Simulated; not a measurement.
# SnO₂: what the fields show

Input file:

```
crystal:
  lattice:
    - [3.1573640972, 0.0, 0.0]
    - [-1.5786820486, 2.7343575172, 0.0]
    - [0.0, 0.0, 10.6883089418]
  atoms:
    - { symbol: Sn, position: [0.0, 0.0, 0.5] }
    - { symbol: Sn, position: [0.0, 0.0, 0.0] }
    - { symbol: O, position: [0.6666666667, 0.3333333333, 0.4017901367] }
    - { symbol: O, position: [0.6666666667, 0.3333333333, 0.0982098633] }
    - { symbol: O, position: [0.3333333333, 0.6666666667, 0.5982098633] }
    - { symbol: O, position: [0.3333333333, 0.6666666667, 0.9017901367] }
basis:
  ecutwfc: 520.0
kpoints:
  mp_grid: { grid: [12, 12, 4] }
hamiltonian:
  xc: pbe
  dispersion: d3bj
scf:
  occupations: { method: gaussian, width: 0.05 }
output:
  forces: true
  stress: true
  eigenvalues: true
  write_density: true
  write_potential: true
  elf: true
  volumetric_format: npy
```

Command:

```sh
dft run input.yaml --threads 1 --pin off --max-ram 2048MiB --backend cpu --events-out ev --progress --plain --runs-dir out
```

Below, planes, directions and counts refer to the conventional cell (a = 3.16 Å, b = 3.16 Å, c = 10.69 Å, α = 90.00°, β = 90.00°, γ = 120.00°).

Space group P6₃/mmc; a structure from a database of computed crystals, not necessarily the ambient phase; changed on purpose from its base cell (shift of O3 along [0 0 1], its symmetry partners moved alike: +0.000 A in the relaxed cell; c/a of the conventional cell at fixed volume 3.3852); computed pressure about 3 GPa in this cell.

Method: DFT PBE+D3(BJ), scalar-relativistic, plane waves, PAW.

Core electrons are frozen (PAW), and the valence fields are smoothed inside the atomic spheres.

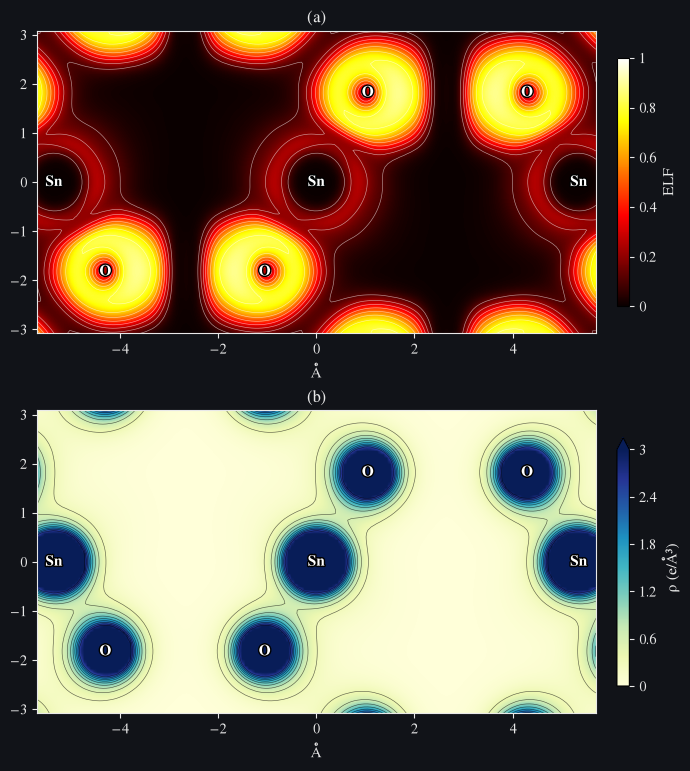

Figure 1. (a) electron localisation function; (b) valence electron density on the (110) plane of the conventional cell.

### Interpret the plot.

Atoms in the plane: Sn and O. Sn–O (2.10 Å): the density is about 0.63 e/Å³ at the midpoint; the ELF peaks at about 0.80 in the valence shell of O, 0.6 Å from its nucleus, and is about 0.25 at the midpoint: no localised pair shows between them. Between the atoms the lowest density in this plane is 0.003 e/Å³. The ELF also peaks beside O, away from the bonds: lone-pair regions.

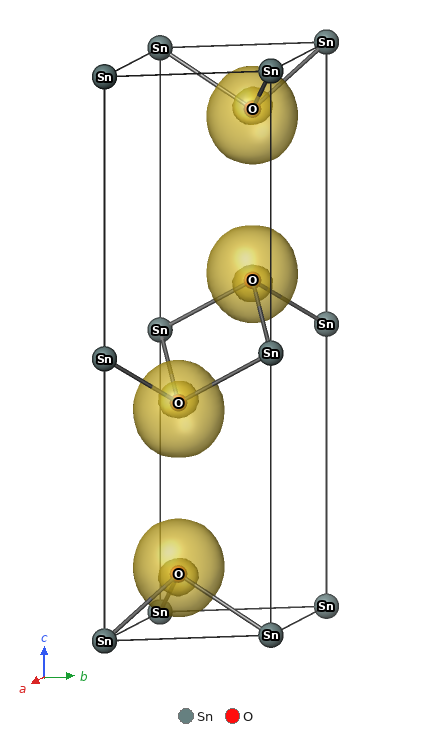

Figure 2. Isosurface of the electron localisation function at 0.7 (yellow), seen slightly off an axis. Only the valence region is drawn (cores and ρ < 0.01 e/Å³ removed). Sticks mark near contacts.

### Describe the localisation domains.

At this value the surface marks out four regions wrapped around O (the valence shell of each), counted in one cell of 6 atoms. Regions shared between cells count once.

### Does the calculation give a band gap?

It is gapped, with a Kohn–Sham gap of 2.5 eV on the k-point mesh, an upper bound to the gap of this method.

The PBE+D3(BJ) single point behind this (6 atoms in its input) needed 4 s of wall time on one thread of AMD EPYC 9R45 (Zen 5). The host was shared, so the time is rough. The program was a development build.
